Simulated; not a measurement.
## Run report: Si₂H₂SCl₂F₂, molecular dynamics

The run: molecular dynamics of Si₂H₂SCl₂F₂, SMILES F[SiH](F)S[SiH](Cl)Cl. Method and program: RKS revPBE-d3bjatm/6-31G*.

The geometry comes from this level: PBE0-D4/def2-TZVP. Figures and captions count atoms from 1; the log counts them from 0 in places.

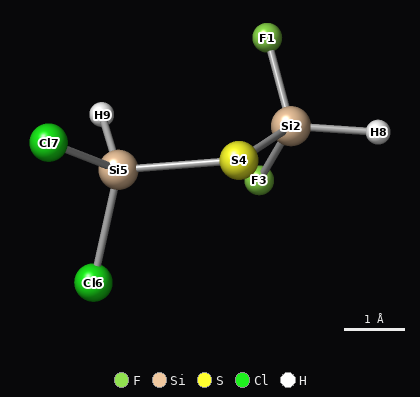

Fig. 1: The input geometry (ball-and-stick view, seen at a tilt; atoms are numbered from 1 in the order of the input). Bond lengths as drawn: Cl–Si 2.03 Å, F–Si 1.58 Å, H–Si 1.47 Å and S–Si 2.11 to 2.13 Å.

Input file:
```yaml
crystal:
  periodic: [false, false, false]
  atoms:
    - {symbol: F, position_ang: [-1.268029, -1.683666, 1.106685]}
    - {symbol: Si, position_ang: [0.250166, -1.235437, 1.109851]}
    - {symbol: F, position_ang: [0.322307, 0.044054, 2.041133]}
    - {symbol: S, position_ang: [0.911578, -0.776910, -0.840554]}
    - {symbol: Si, position_ang: [-0.165060, 1.042167, -1.113631]}
    - {symbol: Cl, position_ang: [0.948721, 2.640157, -0.531969]}
    - {symbol: Cl, position_ang: [-0.559563, 1.198481, -3.101935]}
    - {symbol: H, position_ang: [1.074210, -2.316660, 1.666197]}
    - {symbol: H, position_ang: [-1.425730, 1.041412, -0.352877]}
basis:
  gaussian: {orbitals: "6-31G*"}
hamiltonian: {xc: {name: revPBE}, dispersion: d3bjatm}
md: {timestep: 0.5 fs, n_steps: 50, ensemble: nvt_langevin, temperature: 300, initial_velocities: maxwell_boltzmann, friction: 0.01, seed: 22}
```

Run as:
```bash
dft run in.yaml --threads 2 --pin off --events-out ev --progress --plain --max-ram 32768MiB --backend cpu
```

Log:
```
Functional definition: revPBE
  name "revPBE"
  cite "Zhang & Yang, Phys. Rev. Lett. 80, 890 (1998) doi:10.1103/PhysRevLett.80.890"
  cite "Perdew, Burke & Ernzerhof, Phys. Rev. Lett. 77, 3865 (1996) doi:10.1103/PhysRevLett.77.3865"
  parameter kappa = 1.245
  parameter beta = 0.06672455060314922
  exchange = pbe_x(kappa = kappa, mu = beta*pi^2/3)
  correlation = pbe_c(beta = beta)
1412 factors; their error is unknown
mean field evaluation 1: about -57092.2695 eV, gradient 4.2e1 eV
mean field evaluation 2: about -57086.7634 eV, gradient 7.5e1 eV
mean field evaluation 4: about -57095.2185 eV, gradient 2.2e0 eV
mean field evaluation 8: about -57095.2346 eV, gradient 4.2e-2 eV
mean field evaluation 16: about -57095.1313 eV, gradient 2.0e-4 eV
mean field -57095.13133669 eV, -2098.2073761535 hartree, gradient 2.5e-5 eV, S^2 0.000000; 0 other end points of the search recorded, 0 dependent functions left out
the calculation of the forces begins
reference -57095.13138895 eV, -2098.2073780740 hartree; 49, 49 occupied and 80, 80 virtual orbitals, 1412 factors
md step     0: t =     0.00 fs  T =   266.7 K  F+E_penalty+E_count = -57095.92999025 eV  E_kin = 0.310224 eV  (28 SCF iters)
these checks for a lower state are left out or cut short: starts, cluster_reference, orbital_swaps, neighbouring_geometries, increment
1412 factors; their error is unknown
mean field -57095.13474772 eV, -2098.2075015063 hartree, gradient 1.1e-5 eV, S^2 0.000000; 0 other end points of the search recorded, 0 dependent functions left out
the calculation of the forces begins
reference -57095.13479997 eV, -2098.2075034265 hartree; 49, 49 occupied and 80, 80 virtual orbitals, 1412 factors
md step     1: t =     0.50 fs  T =   264.6 K  F+E_penalty+E_count = -57095.93327509 eV  E_kin = 0.307773 eV  (30 SCF iters)
[... from here on the SCF iterations and repeated set-up lines of each step are left out, up to the last step ...]
md step     2: t =     1.00 fs  T =   259.0 K  F+E_penalty+E_count = -57095.93356435 eV  E_kin = 0.301330 eV  (30 SCF iters)
md step     3: t =     1.50 fs  T =   248.7 K  F+E_penalty+E_count = -57095.93126893 eV  E_kin = 0.289333 eV  (30 SCF iters)
md step     4: t =     2.00 fs  T =   225.0 K  F+E_penalty+E_count = -57095.92696912 eV  E_kin = 0.261764 eV  (30 SCF iters)
md step     5: t =     2.50 fs  T =   232.5 K  F+E_penalty+E_count = -57095.92175856 eV  E_kin = 0.270503 eV  (30 SCF iters)
md step     6: t =     3.00 fs  T =   235.3 K  F+E_penalty+E_count = -57095.91661201 eV  E_kin = 0.273710 eV  (31 SCF iters)
md step     7: t =     3.50 fs  T =   237.1 K  F+E_penalty+E_count = -57095.91213874 eV  E_kin = 0.275875 eV  (31 SCF iters)
md step     8: t =     4.00 fs  T =   234.4 K  F+E_penalty+E_count = -57095.90826221 eV  E_kin = 0.272688 eV  (31 SCF iters)
md step     9: t =     4.50 fs  T =   231.3 K  F+E_penalty+E_count = -57095.90465378 eV  E_kin = 0.269109 eV  (31 SCF iters)
md step    10: t =     5.00 fs  T =   227.6 K  F+E_penalty+E_count = -57095.90159257 eV  E_kin = 0.264732 eV  (31 SCF iters)
md step    11: t =     5.50 fs  T =   207.7 K  F+E_penalty+E_count = -57095.89943057 eV  E_kin = 0.241640 eV  (31 SCF iters)
md step    12: t =     6.00 fs  T =   216.6 K  F+E_penalty+E_count = -57095.89804271 eV  E_kin = 0.252014 eV  (31 SCF iters)
md step    13: t =     6.50 fs  T =   219.2 K  F+E_penalty+E_count = -57095.89691832 eV  E_kin = 0.254983 eV  (31 SCF iters)
md step    14: t =     7.00 fs  T =   224.2 K  F+E_penalty+E_count = -57095.89524778 eV  E_kin = 0.260802 eV  (31 SCF iters)
md step    15: t =     7.50 fs  T =   222.1 K  F+E_penalty+E_count = -57095.89278523 eV  E_kin = 0.258353 eV  (31 SCF iters)
md step    16: t =     8.00 fs  T =   232.0 K  F+E_penalty+E_count = -57095.89031301 eV  E_kin = 0.269857 eV  (32 SCF iters)
md step    17: t =     8.50 fs  T =   221.7 K  F+E_penalty+E_count = -57095.88761087 eV  E_kin = 0.257948 eV  (31 SCF iters)
md step    18: t =     9.00 fs  T =   221.9 K  F+E_penalty+E_count = -57095.88446075 eV  E_kin = 0.258118 eV  (30 SCF iters)
md step    19: t =     9.50 fs  T =   208.9 K  F+E_penalty+E_count = -57095.88063853 eV  E_kin = 0.243021 eV  (31 SCF iters)
md step    20: t =    10.00 fs  T =   228.4 K  F+E_penalty+E_count = -57095.87610149 eV  E_kin = 0.265693 eV  (31 SCF iters)
md step    21: t =    10.50 fs  T =   234.9 K  F+E_penalty+E_count = -57095.87128482 eV  E_kin = 0.273303 eV  (31 SCF iters)
md step    22: t =    11.00 fs  T =   239.5 K  F+E_penalty+E_count = -57095.86626501 eV  E_kin = 0.278673 eV  (31 SCF iters)
md step    23: t =    11.50 fs  T =   257.6 K  F+E_penalty+E_count = -57095.86083105 eV  E_kin = 0.299627 eV  (31 SCF iters)
md step    24: t =    12.00 fs  T =   243.1 K  F+E_penalty+E_count = -57095.85600802 eV  E_kin = 0.282764 eV  (31 SCF iters)
md step    25: t =    12.50 fs  T =   236.0 K  F+E_penalty+E_count = -57095.85340479 eV  E_kin = 0.274526 eV  (31 SCF iters)
md step    26: t =    13.00 fs  T =   242.6 K  F+E_penalty+E_count = -57095.85312763 eV  E_kin = 0.282197 eV  (32 SCF iters)
md step    27: t =    13.50 fs  T =   246.0 K  F+E_penalty+E_count = -57095.85516233 eV  E_kin = 0.286157 eV  (32 SCF iters)
md step    28: t =    14.00 fs  T =   243.6 K  F+E_penalty+E_count = -57095.85875493 eV  E_kin = 0.283408 eV  (32 SCF iters)
md step    29: t =    14.50 fs  T =   257.7 K  F+E_penalty+E_count = -57095.86234821 eV  E_kin = 0.299793 eV  (32 SCF iters)
md step    30: t =    15.00 fs  T =   252.7 K  F+E_penalty+E_count = -57095.86515725 eV  E_kin = 0.294010 eV  (32 SCF iters)
md step    31: t =    15.50 fs  T =   270.5 K  F+E_penalty+E_count = -57095.86704880 eV  E_kin = 0.314645 eV  (32 SCF iters)
md step    32: t =    16.00 fs  T =   267.0 K  F+E_penalty+E_count = -57095.86737904 eV  E_kin = 0.310591 eV  (32 SCF iters)
md step    33: t =    16.50 fs  T =   262.2 K  F+E_penalty+E_count = -57095.86597518 eV  E_kin = 0.304996 eV  (32 SCF iters)
md step    34: t =    17.00 fs  T =   251.3 K  F+E_penalty+E_count = -57095.86271549 eV  E_kin = 0.292324 eV  (31 SCF iters)
md step    35: t =    17.50 fs  T =   240.2 K  F+E_penalty+E_count = -57095.85815519 eV  E_kin = 0.279418 eV  (31 SCF iters)
md step    36: t =    18.00 fs  T =   242.4 K  F+E_penalty+E_count = -57095.85337803 eV  E_kin = 0.282006 eV  (31 SCF iters)
md step    37: t =    18.50 fs  T =   221.1 K  F+E_penalty+E_count = -57095.84872237 eV  E_kin = 0.257252 eV  (31 SCF iters)
md step    38: t =    19.00 fs  T =   229.7 K  F+E_penalty+E_count = -57095.84459689 eV  E_kin = 0.267220 eV  (29 SCF iters)
md step    39: t =    19.50 fs  T =   221.2 K  F+E_penalty+E_count = -57095.84094471 eV  E_kin = 0.257324 eV  (31 SCF iters)
md step    40: t =    20.00 fs  T =   219.2 K  F+E_penalty+E_count = -57095.83916067 eV  E_kin = 0.254989 eV  (31 SCF iters)
md step    41: t =    20.50 fs  T =   219.2 K  F+E_penalty+E_count = -57095.83983940 eV  E_kin = 0.255004 eV  (31 SCF iters)
md step    42: t =    21.00 fs  T =   217.3 K  F+E_penalty+E_count = -57095.84211086 eV  E_kin = 0.252797 eV  (31 SCF iters)
md step    43: t =    21.50 fs  T =   232.8 K  F+E_penalty+E_count = -57095.84543533 eV  E_kin = 0.270848 eV  (31 SCF iters)
md step    44: t =    22.00 fs  T =   234.0 K  F+E_penalty+E_count = -57095.85014925 eV  E_kin = 0.272228 eV  (32 SCF iters)
md step    45: t =    22.50 fs  T =   235.0 K  F+E_penalty+E_count = -57095.85581386 eV  E_kin = 0.273358 eV  (32 SCF iters)
md step    46: t =    23.00 fs  T =   231.6 K  F+E_penalty+E_count = -57095.86223399 eV  E_kin = 0.269383 eV  (32 SCF iters)
md step    47: t =    23.50 fs  T =   249.0 K  F+E_penalty+E_count = -57095.86894351 eV  E_kin = 0.289666 eV  (31 SCF iters)
md step    48: t =    24.00 fs  T =   246.4 K  F+E_penalty+E_count = -57095.87467845 eV  E_kin = 0.286684 eV  (31 SCF iters)
md step    49: t =    24.50 fs  T =   243.1 K  F+E_penalty+E_count = -57095.87885558 eV  E_kin = 0.282843 eV  (31 SCF iters)
these checks for a lower state are left out or cut short: starts, cluster_reference, orbital_swaps, neighbouring_geometries, increment
1412 factors; their error is unknown
mean field -57095.08398688 eV, -2098.2056360798 hartree, gradient 1.1e-5 eV, S^2 0.000000; 0 other end points of the search recorded, 0 dependent functions left out
the calculation of the forces begins
reference -57095.08403921 eV, -2098.2056380032 hartree; 49, 49 occupied and 80, 80 virtual orbitals, 1412 factors
1412 factors; their error is unknown
mean field evaluation 416: about -57095.1829 eV, gradient 2.8e-1 eV
mean field -57095.08398688 eV, -2098.2056360798 hartree, gradient 1.1e-5 eV, S^2 0.000000; 1 other end points of the search recorded, 0 dependent functions left out
the calculation of the forces begins
reference -57095.08403921 eV, -2098.2056380032 hartree; 49, 49 occupied and 80, 80 virtual orbitals, 1412 factors
md step    50: t =    25.00 fs  T =   247.0 K  F+E_penalty+E_count = -57095.88107356 eV  E_kin = 0.287375 eV  (30 SCF iters)
```

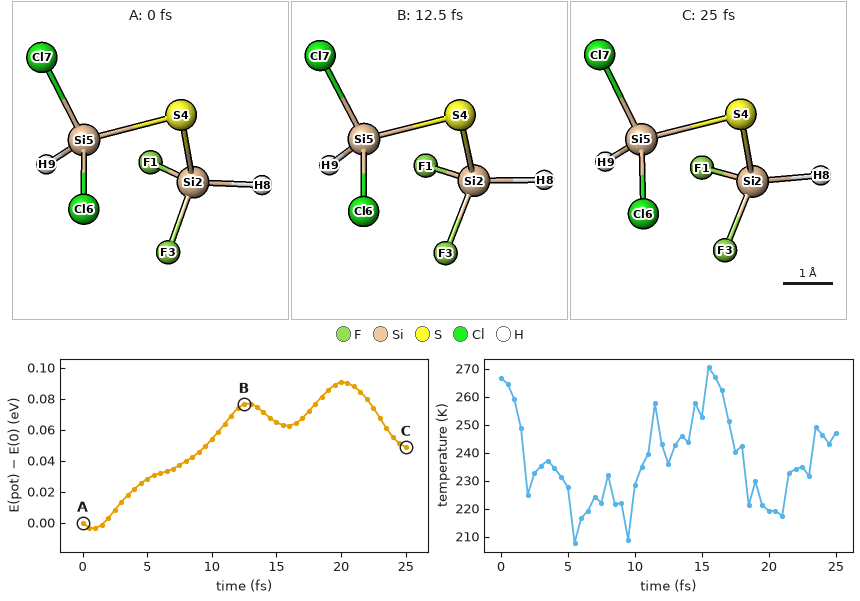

Fig. 2: Frames of the molecular dynamics (ball-and-stick, seen at a tilt) above the curves, on which the letters mark them. The trajectory kept here has 51 frames over 25 fs. The temperature starts at 267 K, ranges from 208 to 270 K and averages 241 K over the second half. The potential energy ends 0.049 eV above its first value. After an unweighted best fit of the last frame on the first, the root-mean-square displacement is 0.11 Å.

```
Total energy: -57095.88112590 eV, -2098.2349303985 hartree
Atom 0 at    -1.379972    -1.524212     1.166872 Å, force     1.049533    -0.101331    -0.186719 eV/Å
Atom 1 at     0.255695    -1.258803     1.099401 Å, force    -1.649662    -0.256219    -0.455279 eV/Å
Atom 2 at     0.364408     0.098790     1.957766 Å, force     0.447781     0.134417     0.582190 eV/Å
Atom 3 at     0.944962    -0.779097    -0.860597 Å, force    -0.005522    -0.290307    -0.107326 eV/Å
Atom 4 at    -0.185919     1.041980    -1.106178 Å, force     0.228602    -0.284165    -0.216104 eV/Å
Atom 5 at     0.943789     2.600121    -0.383091 Å, force     0.009057     0.297836    -0.102924 eV/Å
Atom 6 at    -0.566624     1.198282    -3.142731 Å, force     0.046989     0.125961     0.238493 eV/Å
Atom 7 at     0.946898    -2.504857     1.546110 Å, force     0.103167     0.328768     0.179561 eV/Å
Atom 8 at    -1.454470     0.990393    -0.360670 Å, force    -0.229946     0.045040     0.068109 eV/Å
Dipole moment:     0.052739    -0.240154     0.211302 e Å
```

Trajectory as extended XYZ (Å, eV, eV/Å), 11 of the 51 frames kept, from step=0 to step=50:
```
9
Properties=species:S:1:pos:R:3:forces:R:3 step=0 time_fs=0.0 energy=-57095.92999 temperature=266.7
F    -1.2680   -1.6837    1.1067   -1.3129  -0.4227  -0.0487
Si    0.2502   -1.2354    1.1099    0.7291  -0.6024  -0.3088
F     0.3223    0.0441    2.0411    0.1221   1.1551   0.7692
S     0.9116   -0.7769   -0.8406    0.3844  -0.2828  -0.3750
Si   -0.1651    1.0422   -1.1136   -0.1116  -0.2467   0.1986
Cl    0.9487    2.6402   -0.5320    0.3519   0.5697   0.2345
Cl   -0.5596    1.1985   -3.1019   -0.1836   0.0514  -0.6548
H     1.0742   -2.3167    1.6662    0.2487  -0.2291   0.0404
H    -1.4257    1.0414   -0.3529   -0.2281   0.0075   0.1446
9
Properties=species:S:1:pos:R:3:forces:R:3 step=5 time_fs=2.5 energy=-57095.92176 temperature=232.5
F    -1.2702   -1.6611    1.1115   -1.6555  -0.6408  -0.0390
Si    0.2477   -1.2498    1.1087    1.0636   0.4074  -0.1246
F     0.3196    0.0513    2.0408    0.1510   0.5785   0.4242
S     0.9115   -0.7709   -0.8431    0.4851  -0.5532  -0.3226
Si   -0.1590    1.0317   -1.1159   -0.8939   0.0752   0.5757
Cl    0.9492    2.6359   -0.5199    0.3088   0.4945   0.1661
Cl   -0.5627    1.1999   -3.1098   -0.1510   0.0393  -0.4759
H     1.0968   -2.3122    1.6405    0.2582  -0.3901   0.1353
H    -1.4474    1.0390   -0.3110    0.4338  -0.0108  -0.3393
9
Properties=species:S:1:pos:R:3:forces:R:3 step=10 time_fs=5.0 energy=-57095.90159 temperature=227.6
F    -1.2753   -1.6394    1.1155   -1.8604  -0.7895  -0.0287
Si    0.2450   -1.2621    1.1052    1.5678   0.9367   0.2780
F     0.3186    0.0606    2.0405    0.1679   0.0111   0.0842
S     0.9111   -0.7657   -0.8453    0.5930  -0.8142  -0.2983
Si   -0.1555    1.0216   -1.1174   -1.0586   0.4217   0.5812
Cl    0.9494    2.6317   -0.5069    0.2616   0.4089   0.0934
Cl   -0.5662    1.2024   -3.1179   -0.1153   0.0211  -0.2919
H     1.1299   -2.3259    1.6262   -0.0362  -0.1603   0.0337
H    -1.4371    1.0383   -0.2898    0.4802  -0.0354  -0.4517
9
Properties=species:S:1:pos:R:3:forces:R:3 step=15 time_fs=7.5 energy=-57095.89278 temperature=222.1
F    -1.2848   -1.6196    1.1186   -1.7041  -0.8117  -0.0220
Si    0.2460   -1.2725    1.1003    1.6296   1.2059   0.5664
F     0.3194    0.0686    2.0381    0.1983  -0.4288  -0.1571
S     0.9104   -0.7620   -0.8482    0.6815  -0.9956  -0.2930
Si   -0.1551    1.0159   -1.1160   -0.7479   0.6320   0.2478
Cl    0.9491    2.6274   -0.4915    0.2178   0.3498   0.0363
Cl   -0.5688    1.2033   -3.1257   -0.0747   0.0126  -0.1027
H     1.1517   -2.3496    1.6069   -0.2758   0.0609  -0.0328
H    -1.4067    1.0286   -0.2940    0.0754  -0.0251  -0.2428
9
Properties=species:S:1:pos:R:3:forces:R:3 step=20 time_fs=10.0 energy=-57095.87610 temperature=228.4
F    -1.2986   -1.6011    1.1243   -1.1814  -0.7362  -0.0303
Si    0.2511   -1.2804    1.0956    1.0468   1.5681   0.7030
F     0.3204    0.0786    2.0357    0.2392  -0.8092  -0.3610
S     0.9121   -0.7606   -0.8501    0.6965  -1.0370  -0.3117
Si   -0.1575    1.0153   -1.1137   -0.0928   0.6644  -0.2459
Cl    0.9484    2.6226   -0.4750    0.1958   0.3327  -0.0033
Cl   -0.5698    1.2040   -3.1318   -0.0456   0.0120   0.0465
H     1.1535   -2.3638    1.5818   -0.2540   0.0185   0.0410
H    -1.3698    1.0202   -0.3078   -0.6044  -0.0133   0.1617
9
Properties=species:S:1:pos:R:3:forces:R:3 step=25 time_fs=12.5 energy=-57095.85341 temperature=236.0
F    -1.3176   -1.5824    1.1331   -0.4457  -0.6070  -0.0608
Si    0.2575   -1.2851    1.0921    0.0903   1.8596   0.7463
F     0.3227    0.0880    2.0323    0.2940  -1.0791  -0.4875
S     0.9153   -0.7611   -0.8505    0.6662  -0.9880  -0.3471
Si   -0.1613    1.0171   -1.1129    0.3277   0.6233  -0.5199
Cl    0.9466    2.6188   -0.4581    0.1669   0.3108  -0.0410
Cl   -0.5696    1.2042   -3.1375   -0.0192   0.0158   0.1530
H     1.1340   -2.3812    1.5566   -0.0951  -0.1249   0.1642
H    -1.3560    1.0137   -0.3180   -0.9851  -0.0105   0.3928
9
Properties=species:S:1:pos:R:3:forces:R:3 step=30 time_fs=15.0 energy=-57095.86516 temperature=252.7
F    -1.3374   -1.5666    1.1419    0.3105  -0.4734  -0.0952
Si    0.2645   -1.2847    1.0890   -0.8100   1.7656   0.7523
F     0.3269    0.0938    2.0237    0.3539  -1.1398  -0.4594
S     0.9188   -0.7636   -0.8488    0.6116  -0.8414  -0.4432
Si   -0.1641    1.0223   -1.1130   -0.0915   0.4580  -0.2291
Cl    0.9449    2.6152   -0.4408    0.1458   0.3136  -0.0648
Cl   -0.5698    1.2043   -3.1424    0.0086   0.0288   0.2350
H     1.1151   -2.4066    1.5299   -0.0339  -0.1240   0.2362
H    -1.3836    1.0028   -0.3072   -0.4952   0.0125   0.0684
9
Properties=species:S:1:pos:R:3:forces:R:3 step=35 time_fs=17.5 energy=-57095.85816 temperature=240.2
F    -1.3565   -1.5549    1.1503    0.9313  -0.3356  -0.1238
Si    0.2694   -1.2808    1.0898   -1.5486   1.4733   0.6150
F     0.3345    0.0980    2.0112    0.3952  -1.0350  -0.3159
S     0.9235   -0.7686   -0.8479    0.4970  -0.6435  -0.4819
Si   -0.1676    1.0292   -1.1125   -0.7706   0.2231   0.2626
Cl    0.9469    2.6124   -0.4241    0.0964   0.2906  -0.0894
Cl   -0.5696    1.2026   -3.1452    0.0336   0.0525   0.2800
H     1.0829   -2.4345    1.5151    0.0328  -0.0850   0.2834
H    -1.4396    0.9923   -0.2910    0.3328   0.0597  -0.4300
9
Properties=species:S:1:pos:R:3:forces:R:3 step=40 time_fs=20.0 energy=-57095.83916 temperature=219.2
F    -1.3710   -1.5445    1.1583    1.2780  -0.2239  -0.1507
Si    0.2702   -1.2741    1.0932   -1.8371   0.7706   0.3723
F     0.3426    0.0989    1.9942    0.4317  -0.7209  -0.0391
S     0.9295   -0.7727   -0.8494    0.3540  -0.4935  -0.4229
Si   -0.1712    1.0356   -1.1112   -1.0087   0.0014   0.4240
Cl    0.9465    2.6086   -0.4094    0.0863   0.3107  -0.0938
Cl   -0.5697    1.1999   -3.1459    0.0514   0.0768   0.2921
H     1.0467   -2.4734    1.5166   -0.0443   0.2076   0.2187
H    -1.4750    0.9936   -0.2922    0.6887   0.0712  -0.6006
9
Properties=species:S:1:pos:R:3:forces:R:3 step=45 time_fs=22.5 energy=-57095.85581 temperature=235.0
F    -1.3784   -1.5338    1.1632    1.2917  -0.1483  -0.1646
Si    0.2653   -1.2662    1.0972   -1.7804   0.0416  -0.0100
F     0.3527    0.0988    1.9757    0.4505  -0.2958   0.2920
S     0.9363   -0.7758   -0.8543    0.1843  -0.3823  -0.2778
Si   -0.1776    1.0401   -1.1088   -0.6587  -0.1885   0.2230
Cl    0.9449    2.6036   -0.3955    0.0667   0.3310  -0.0906
Cl   -0.5689    1.1983   -3.1453    0.0559   0.1031   0.2821
H     1.0031   -2.5059    1.5257   -0.0822   0.4678   0.1520
H    -1.4764    0.9919   -0.3192    0.4722   0.0714  -0.4062
9
Properties=species:S:1:pos:R:3:forces:R:3 step=50 time_fs=25.0 energy=-57095.88107 temperature=247.0
F    -1.3800   -1.5242    1.1669    1.0495  -0.1013  -0.1867
Si    0.2557   -1.2588    1.0994   -1.6497  -0.2562  -0.4553
F     0.3644    0.0988    1.9578    0.4478   0.1344   0.5822
S     0.9450   -0.7791   -0.8606   -0.0055  -0.2903  -0.1073
Si   -0.1859    1.0420   -1.1062    0.2286  -0.2842  -0.2161
Cl    0.9438    2.6001   -0.3831    0.0091   0.2978  -0.1029
Cl   -0.5666    1.1983   -3.1427    0.0470   0.1260   0.2385
H     0.9469   -2.5049    1.5461    0.1032   0.3288   0.1796
H    -1.4545    0.9904   -0.3607   -0.2299   0.0450   0.0681
```

Results in brief:

- outcome: finished
- mean temperature over the second half: 241 K
- trajectory: 50 steps, 25 fs
- ensemble: nvt_langevin
- temperature in the input: 300 K
- time step: 0.5 fs
- potential energy (last step): −57095.8811 eV
- mean-field energy (last step): −57095.0840 eV
- dispersion energy (last step): −0.7971 eV
- SCF solution under orbital rotations (last step): stable
- largest force (length of the vector) (last step): 1.730 eV/Å
- dipole moment (last step): 1.56 D
- hardware: 2 CPU threads, shared host
- wall time: 2.2 min (CPU time 4.2 min)
- peak memory: 0.22 GiB

So short a trajectory is not equilibrated. The logged temperature at the start can lie below the typed one, since it is counted over all degrees of freedom.

Hardware used: 2 threads of AMD EPYC 7R13. The machine was shared, and the program was a development build.
